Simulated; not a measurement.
## TaC (Fm-3m): energy less the reference against strain, fitted and tested on a withheld row

The database entry behind the starting cell differs from later determinations by our own check (0.1 to 0.3 % short, probably kX units), so it need not match the best structure at ambient conditions.

System: TaC (Fm-3m), 1 C and 1 Ta in the cell. From the study “TaC (Fm-3m) under uniaxial strain along [110]”.

Method: DFT LDA, scalar-relativistic, plane waves, PAW; PAW set soft_1. Settings shared by all rows: cutoff 420 eV, 16×16×16 k-mesh. Spin-orbit coupling is left out, which can matter for the heavy elements here. The runs are without spin polarisation, although the cell has an odd electron count. The PAW files were made for PBE; the program adapts parts of them to the functional of the run, but their partial waves stay those of PBE, an approximation that was not tested in this session. Only the zone centre was solved, so an instability at another wavevector cannot show here.

Stress is positive in compression; energies are extrapolated to zero smearing, and E0 is that at rest; the edges not held and the atoms are relaxed in each cell; all runs use 16×16×16 k points and Methfessel-Paxton smearing of 0.2 eV.

Results; the value marked ? is withheld:

| strain (%) | energy less the reference (meV/atom) |
| --- | --- |
| -4 | 32.08 |
| -3 | ? |
| -2 | 7.88 |
| -1 | 1.95 |
| 0 | 0.00 |
| 1 | 1.88 |
| 2 | 7.41 |
| 3 | 16.29 |
| 4 | 28.14 |

Fit the rows given and predict the energy less the reference at strain = -3 %.

**Law.** Counted from rest, the energy starts with the square of the strain, and a cubic term holds the first anharmonic part. In symbols, E = c2 x² + c3 x³, x in %, with energy less the reference in meV/atom.

**Fit.** Least squares on 7 rows gives c2 = 1.8859 and c3 = -0.030322.

| strain (%) | computed | fit | computed − fit |
| --- | --- | --- | --- |
| -4 | 32.08 | 32.115 | -0.035 |
| -2 | 7.88 | 7.786 | 0.094 |
| -1 | 1.95 | 1.916 | 0.034 |
| 1 | 1.88 | 1.856 | 0.024 |
| 2 | 7.41 | 7.301 | 0.109 |
| 3 | 16.29 | 16.154 | 0.136 |
| 4 | 28.14 | 28.234 | -0.094 |

The cubic term is negative, so stretching costs less than compression of the same size.

**Prediction.** At strain = -3 % the law predicts 17.792 meV/atom. The computed value is 17.91 meV/atom, 0.118 above the prediction. The row lies between fitted rows, so this is an interpolation. The miss is 1.4 times the rms residual of the fit, 0.085.

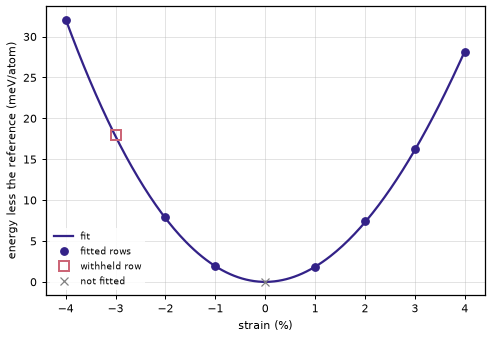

The rows, the fitted law and the withheld row.

Measured cost of this study's runs, whether or not they are used above (LDA, TaC, 2 atoms, k-mesh 16×16×16, cutoff 420 eV), all on 4 threads of Arm Neoverse V1, shared host:

| run | runs | wall time |
| --- | --- | --- |
| cell relaxation | 10 | 2.9 to 20 s each |
| DFPT phonons | 9 | 8.4 to 36 s each |

[Hosts, paths, dates, database ids (printed as entryN), source tags and the programs' standing remarks are cut or masked in the printed files.]
